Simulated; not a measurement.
# The (100) face of bcc Mo (8-atom slab): surface electronic structure, part 3 of 3

Wanted: the bands by layer, the work function or ionisation potential, and valence spectra of the (100) face of bcc Mo (8-atom slab).

DFT, PBEsol, plane-wave PAW, default files, scalar-relativistic.

So far, work function, upper face (eV): step 3 (relaxation) 3.95; step 4 (layer-resolved bands, DOS and potential) 3.94.

## Step 5: Core levels by total-energy differences

System of this step: Mo. The cell holds 32 atoms: 32 Mo. Its edges and angles: a = 6.294 Å, b = 6.294 Å, c = 24.014 Å, α = 90.0°, β = 90.0°, γ = 90.0°. It derives from Mo. How the cell was made: stoichiometric; both faces alike. Regions: L1, 4 atoms (4 Mo); L2, 4 atoms (4 Mo); L3, 4 atoms (4 Mo); mid, 8 atoms (8 Mo); rest, 12 atoms (12 Mo). Vacuum lies along c.

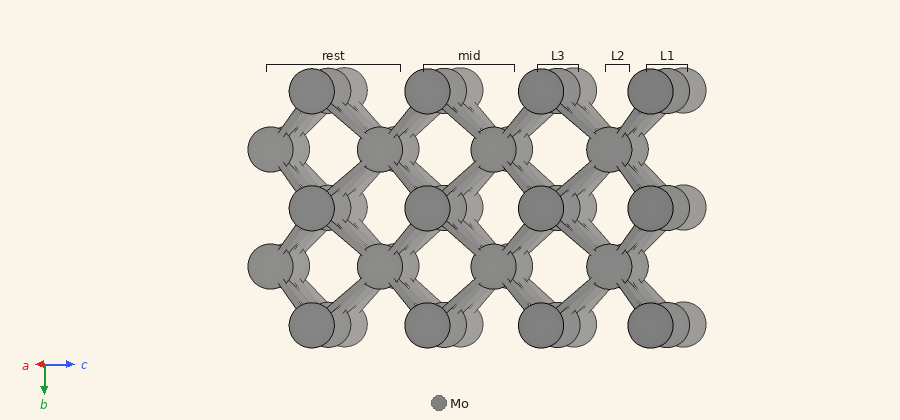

The cell of this step (molybdenum grey). Some periodic images of atoms are drawn too.

XPS shifts tell sites apart. Each chosen atom gets a core hole in a self-consistent pass of its own, in a cell repeated 2×2×1 to part the hole from its images.

File input.yaml:

```yaml
crystal:
  lattice:
    - [6.29366, 0.0, 0.0]
    - [0.0, 6.29366, 0.0]
    - [0.0, 0.0, 24.013905]
  atoms:
    - { symbol: Mo_h, position: [0.5, 0.5, 0.7195441917] }
    - { symbol: Mo, position: [0.5, 1.0, 0.7195441917] }
    - { symbol: Mo, position: [1.0, 0.5, 0.7195441917] }
    - { symbol: Mo, position: [1.0, 1.0, 0.7195441917] }
    - { symbol: Mo_h, position: [0.25, 0.25, 0.6636009094] }
    - { symbol: Mo, position: [0.25, 0.75, 0.6636009094] }
    - { symbol: Mo, position: [0.75, 0.25, 0.6636009094] }
    - { symbol: Mo, position: [0.75, 0.75, 0.6636009094] }
    - { symbol: Mo_h, position: [0.5, 0.5, 0.5957667953] }
    - { symbol: Mo, position: [0.5, 1.0, 0.5957667953] }
    - { symbol: Mo, position: [1.0, 0.5, 0.5957667953] }
    - { symbol: Mo, position: [1.0, 1.0, 0.5957667953] }
    - { symbol: Mo_h, position: [0.25, 0.25, 0.532760499] }
    - { symbol: Mo, position: [0.25, 0.75, 0.532760499] }
    - { symbol: Mo, position: [0.75, 0.25, 0.532760499] }
    - { symbol: Mo, position: [0.75, 0.75, 0.532760499] }
    - { symbol: Mo, position: [0.5, 0.5, 0.467239501] }
    - { symbol: Mo, position: [0.5, 1.0, 0.467239501] }
    - { symbol: Mo, position: [1.0, 0.5, 0.467239501] }
    - { symbol: Mo, position: [1.0, 1.0, 0.467239501] }
    - { symbol: Mo, position: [0.25, 0.25, 0.4042332047] }
    - { symbol: Mo, position: [0.25, 0.75, 0.4042332047] }
    - { symbol: Mo, position: [0.75, 0.25, 0.4042332047] }
    - { symbol: Mo, position: [0.75, 0.75, 0.4042332047] }
    - { symbol: Mo, position: [0.5, 0.5, 0.3363990906] }
    - { symbol: Mo, position: [0.5, 1.0, 0.3363990906] }
    - { symbol: Mo, position: [1.0, 0.5, 0.3363990906] }
    - { symbol: Mo, position: [1.0, 1.0, 0.3363990906] }
    - { symbol: Mo, position: [0.25, 0.25, 0.2804558083] }
    - { symbol: Mo, position: [0.25, 0.75, 0.2804558083] }
    - { symbol: Mo, position: [0.75, 0.25, 0.2804558083] }
    - { symbol: Mo, position: [0.75, 0.75, 0.2804558083] }
kpoints:
  mp_grid: { grid: [6, 6, 1] }
scf:
  occupations: { method: fermi_dirac, width: 0.05 }
  n_extra_bands: 8
hamiltonian:
  xc: pbesol
  pseudopotentials: { kind: paw }
output:
  forces: true
  write_potential: true
  volumetric_format: []
  core_levels:
    shells: { Mo_h: "3d" }
    counted_from: fermi_level
    add_spin: false
```

On the command line:

```sh
$ dft run input.yaml --threads 8 --pin off --max-ram 23552MiB --backend cpu --events-out ev --progress --plain --runs-dir out
```

Numbers of over 12 decimals in the logs are rounded to 6 here.

What it wrote:

```text
[...]
Crystal: 32 atoms, lattice volume = 951.195 Å³
Basis set: ecut = 420 eV, 18621 PW (Γ), exchange–correlation on 90×90×324 points (8 copies of the dense FFT grid, shifted against one another)
Bands: 232, of which v1, the nominal top of the filled ones, is band 224 counted from 1 (223 counted from 0)
Symmetry: 2 space group operations
[...]
k-points: 13 of 36 (time reversal used)
[...]
SCF iter   1: F=—  HF=-156701.689647 eV  |F-HF|=—  |Δ(HF+E_count)|=         —  Δρ=8.09e-3  dr2=1.74e0  ethr=1.77e-3  ⟨swp⟩=8.8  Hψ=15350  notcnv=0
[...]
SCF iter   9: F=-156701.536301 eV  HF=-156701.536301 eV  |F-HF|=1.26e-8  |Δ(HF+E_count)|=   3.52e-8  Δρ=1.20e-6  dr2=3.15e-8  ethr=2.23e-11  ⟨swp⟩=12.9  Hψ=26159  notcnv=0
SCF 1 converged in 9 iterations: F = -156701.536301 eV  dr2 = 3.15e-8
[...]
── core hole 1/4: 3d of Mo_h 0 ──
── 3d of Mo_h 0: 226.436 eV over the cell without the hole, in 12 iterations ──
── core hole 2/4: 3d of Mo_h 4 ──
── 3d of Mo_h 4: 226.985 eV over the cell without the hole, in 12 iterations ──
── core hole 3/4: 3d of Mo_h 8 ──
── 3d of Mo_h 8: 226.968 eV over the cell without the hole, in 12 iterations ──
── core hole 4/4: 3d of Mo_h 12 ──
── 3d of Mo_h 12: 226.984 eV over the cell without the hole, in 12 iterations ──
SCF converged after 9 iterations
Free energy (F): -156701.536301 eV
[...]
Internal energy: -156701.305613 eV  (E = F + TS)
E sigma→0 (E₀):  -156701.420957 eV
Entropy (-TS):   -0.230688 eV (-7.209 meV/atom)
Fermi energy:    9.142950 eV
[...]
--- Forces (eV/Å), atoms counted from 1 ---
  atom   1  Mo_h    -0.00000079    -0.00000079     0.06601531
  atom   2  Mo      -0.00000098     0.00000082     0.06602702
  atom   3  Mo       0.00000082    -0.00000098     0.06602702
  atom   4  Mo       0.00000102     0.00000102     0.06603933
  atom   5  Mo_h     0.00000628     0.00000628    -0.01102237
  atom   6  Mo       0.00000646    -0.00000628    -0.01102287
  atom   7  Mo      -0.00000628     0.00000646    -0.01102287
  atom   8  Mo      -0.00000645    -0.00000645    -0.01102233
  atom   9  Mo_h    -0.00000089    -0.00000089    -0.07266862
  atom  10  Mo      -0.00000104     0.00000092    -0.07267622
  atom  11  Mo       0.00000092    -0.00000104    -0.07267622
  atom  12  Mo       0.00000104     0.00000104    -0.07269150
  atom  13  Mo_h    -0.00000253    -0.00000253     0.32751849
  atom  14  Mo      -0.00000247     0.00000254     0.32751704
  atom  15  Mo       0.00000254    -0.00000247     0.32751704
  atom  16  Mo       0.00000249     0.00000249     0.32751661
  atom  17  Mo       0.00000018     0.00000018    -0.32751174
  atom  18  Mo       0.00000012    -0.00000018    -0.32752400
  atom  19  Mo      -0.00000018     0.00000012    -0.32752400
  atom  20  Mo      -0.00000013    -0.00000013    -0.32751387
  atom  21  Mo      -0.00000333    -0.00000333     0.07268162
  atom  22  Mo      -0.00000319     0.00000332     0.07268153
  atom  23  Mo       0.00000332    -0.00000319     0.07268153
  atom  24  Mo       0.00000318     0.00000318     0.07268157
  atom  25  Mo       0.00000015     0.00000015     0.01102993
  atom  26  Mo      -0.00000008    -0.00000017     0.01101777
  atom  27  Mo      -0.00000017    -0.00000008     0.01101777
  atom  28  Mo       0.00000007     0.00000007     0.01103538
  atom  29  Mo      -0.00000014    -0.00000014    -0.06603014
  atom  30  Mo       0.00000013     0.00000014    -0.06603001
  atom  31  Mo       0.00000014     0.00000013    -0.06603001
  atom  32  Mo      -0.00000013    -0.00000013    -0.06602989
  max |Σ_I F_I| component: 8.30e-6 eV/Å
--- Band table (eV; the first three rows and the last of 13) ---
  k-point 0: bands = [... 220 lower, 9.2579, 9.2579, 9.2579, 9.2905, 9.2905, 9.4899, 9.4899, 9.5249, ... 4 higher]
  k-point 1: bands = [... 220 lower, 9.0687, 9.1220, 9.1220, 9.2085, 9.2372, 9.3415, 9.5258, 9.5739, ... 4 higher]
  k-point 2: bands = [... 220 lower, 9.0857, 9.1419, 9.1978, 9.1978, 9.3446, 9.3446, 9.3941, 9.4764, ... 4 higher]
  k-point 12: bands = [... 220 lower, 8.8741, 8.8741, 8.8741, 8.8741, 8.8748, 8.8748, 8.8748, 8.8748, ... 4 higher]
--- Core levels from the Fermi level (as output.core_levels.counted_from types it; a hole's nearest image at 6.3 Å) ---
  the holes have no spin, as output.core_levels.add_spin types it
  atom         alike  shell      binding/eV   shift/eV difference/eV images/eV   SCF
  Mo_h 0           1     3d         226.436     +0.000       226.436         –    12
  Mo_h 4           1     3d         226.985     +0.548       226.985         –    12
  Mo_h 8           1     3d         226.968     +0.532       226.968         –    12
  Mo_h 12          1     3d         226.984     +0.547       226.984         –    12
  the dataset of Mo_h with a 3d hole: scattering error 0.005 eV; free atom: scalar-relativistic, large and small components
  the two lines of Mo_h's 3d: 3d3/2 +1.908 eV and 3d5/2 -1.272 eV off its levels, 2 : 3 in strength
```

It took 8.5 min on 8 threads of Arm Neoverse V1, shared host; peak memory 8.7 GiB; 67 min of CPU time.

This step gave:

- free energy: -156701.5363 eV
- energy at zero smearing: -156701.4210 eV
- smearing term TS: 0.2307 eV
- symmetry operations: 2

Levels are total-energy differences with one electron taken from the core. The electron goes to the Fermi level, so the difference is a binding energy from E_F. The hole's nearest image is 6.3 Å away, and the holes carry no spin, so absolute levels are rough.

| atom | region | shell | level (eV) | shift (eV) | j lines (eV) | doubts |
| --- | --- | --- | --- | --- | --- | --- |
| Mo1 | layer 1 | 3d | 226.44 | -0.55 | 228.34 / 225.16 | - |
| Mo5 | layer 2 | 3d | 226.98 | +0.00 | 228.89 / 225.71 | - |
| Mo9 | layer 3 | 3d | 226.97 | -0.02 | 228.88 / 225.70 | - |
| Mo13 | middle | 3d | 226.98 | +0.00 | 228.89 / 225.71 | - |

Levels of p, d and f shells are means over their two j lines, weighted by degeneracy; the splitting comes from the atom's own solve. Shifts count from the last listed atom of each element.

The Mo 3d lines of the listed atoms alone (other atoms of the cell aren't counted), as Gaussians 0.8 eV wide, no depth weighting. The intensity by Mo 3d level; read off at these points:

| Mo 3d level (eV) | intensity (%) |
| --- | --- |
| 224.00 | 0.0855 |
| 224.50 | 4.64 |
| 225.00 | 37.3 |
| 225.50 | 93.7 |
| 225.63 | 99.9 |
| 226.00 | 63.8 |
| 226.50 | 5.96 |
| 227.00 | 0.0735 |
| 227.50 | 0.931 |
| 228.00 | 14.0 |
| 228.50 | 49.6 |
| 228.82 | 66.7 |
| 229.00 | 60.2 |
| 229.50 | 11.9 |
| 230.00 | 0.284 |

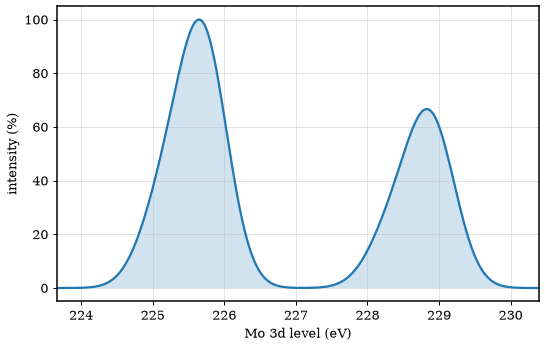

Intensity, plotted against Mo 3d level.

## Step 6: Summary of results

| Property | Result |
| --- | --- |
| work function | 3.94 eV |
| states held at the top | -0.01 eV at Γ (49 % on each face); -0.02 eV at Γ (49 % on each face) |
| Mo 4d centre of the filled part above −10 eV, from the plotted curve, middle | -2.73 eV |
| Mo 4d centre of the filled part above −10 eV, from the plotted curve, layer 1 | -1.86 eV |
| Mo 4d centre of the filled part above −10 eV, from the plotted curve, layer 3 | -2.72 eV |
| Mo core shifts among the listed atoms, from the last listed one | -0.55 to +0.00 eV |

**Reading.** The Fermi level of the (100) face of bcc Mo (8-atom slab) lies 3.94 eV below the vacuum. 2 levels of weight over 0.3 between −3.0 and 1.1 eV at the labelled points keep to the outer layers (over 36 % in the top region, under 6 % in the middle), as surface states do (in so thin a slab a quantum-well level with a node in the middle can look the same); of these the nearest to the zero is at -0.01 eV (Γ). Core shifts: Mo -0.55 to +0.00 eV. Among the sites run, the most bound Mo 3d level is that of Mo5 (layer 2), tied with Mo13, bonded to 13 Mo; the least bound, 0.55 eV shallower, that of Mo1 (layer 1), bonded to 9 Mo. In the main run, from 1486.7 eV towards hard X-rays the Mo 5s share grows by 37 points, as its cross section falls more slowly with photon energy than those of the shells it gains on. Small or evenly spaced maxima in the DOS and spectra can be ripples of the k-mesh or the slab's few quantum-well levels. The slab's own atoms span 10.5 Å, so bulk bands appear as a few quantum-well levels, and states of the two faces can mix.

[Logs are printed without paths, hosts, clocks, repeated set-up lines and the standing remarks that a program may print on its own settings, such as how far it seeks lower states.]

[Hosts, paths, dates, database ids (printed as entryN), source tags and the programs' standing remarks are cut or masked in the printed files.]

[Maps of the electrostatic potential energy from the program leave out the sawtooth potential of an applied field or a dipole correction, so their vacuum need not be flat; work functions include it.]
